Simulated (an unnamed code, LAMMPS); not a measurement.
## Ga2O3 with crystalline order left by the classical run (95 atoms): a reference run and its variants

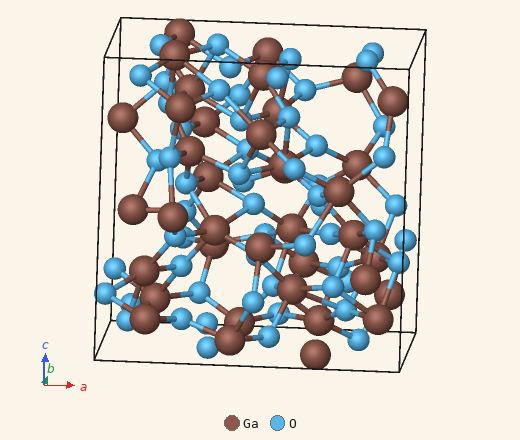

The cell (gallium brown, oxygen blue). Bonds to atoms that aren't drawn are left out. Some periodic images of atoms are drawn too.

Density of this cell: 4.90 g/cm³. The cell holds 95 atoms: 38 Ga and 57 O. Cell: a = 10.645 Å, b = 10.645 Å, c = 10.645 Å, α = 90.0°, β = 90.0°, γ = 90.0°. 95 atoms (38 Fe, 57 O) placed at random at 4.21 g/cm³, melted at 5000 K for 10 ps at fixed volume with the Morse and Coulomb pair potential with partial charges (Pedone, Malavasi, Menziani, Cormack and Segre, J. Phys. Chem. B 110, 11780 (2006)). Quenched from 5000 K to 300 K at 50 K/ps and fixed volume, held 5 ps, then minimised at fixed cell. Then Fe was replaced by Ga and the cell scaled by 1.003 (the potential has no terms for the new elements, so the cell is a start for a DFT relaxation).

Geometry: as built.

Reference run: Kohn-Sham DFT, PBE, PAW (set soft_2), plane waves (unnamed code), cutoff 420 eV, Γ point, fixed occupations.

* r.m.s. force component: 0.353 eV/Å
* pressure: -12.54 GPa
* gap (highest filled to lowest empty level): 0.8118 eV
* SCF cycles: 11
* time: 37 s on 4 threads of Intel Xeon Platinum 8488C (Sapphire Rapids), shared host

Q: Estimate how much each variant changes the results, and its time and memory.
- functional HSE06
- functional r2SCAN (500 eV)
- functional LDA
- functional PBE0
- functional PBEsol

Differences are against the plane-wave reference (Kohn-Sham DFT, PBE, PAW (set soft_2), plane waves), whose r.m.s. force component is 0.353 eV/Å. Times are for 4 threads of Intel Xeon Platinum 8488C (Sapphire Rapids), shared host. The reference's time includes grids, which some other runs skip.

```tsv
run	Δ force, r.m.s. (meV/Å)	share of r.m.s. force (%)	Δ pressure (GPa)	Δ gap (eV)	cycles	time	host memory (GiB)
reference	-	-	-	-	11	37 s	1.9
functional HSE06	138	39.1	-7.36	1.54	23	9.4 min	4.9
functional r2SCAN (500 eV)	105	29.7	-7.10	0.512	11	70 s	3.7
functional LDA	142	40.3	-9.74	-0.0942	12	32 s	1.8
functional PBE0	140	39.6	-7.54	2.27	23	10 min	4.9
functional PBEsol	67.1	19.0	-5.09	-0.0572	12	36 s	1.9
```

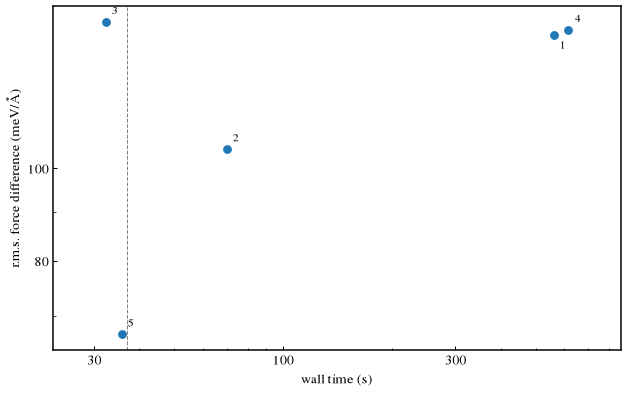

Force difference from the reference against wall time; the dashed line marks the reference's time. Points: 1 functional HSE06; 2 functional r2SCAN (500 eV); 3 functional LDA; 4 functional PBE0; 5 functional PBEsol.

Among the changes of functional, dispersion, potentials or spin set against this reference, functional LDA moves the forces most, by 142 meV/Å r.m.s. (40 %). The gap changes by +1.54 eV with HSE06. 

[Logs are printed without paths, hosts, clocks, repeated set-up lines and the standing remarks that a program may print on its own settings, such as how far it seeks lower states.]

[Hosts, paths, dates, database ids (printed as entryN), source tags and the programs' standing remarks are cut or masked in the printed files.]
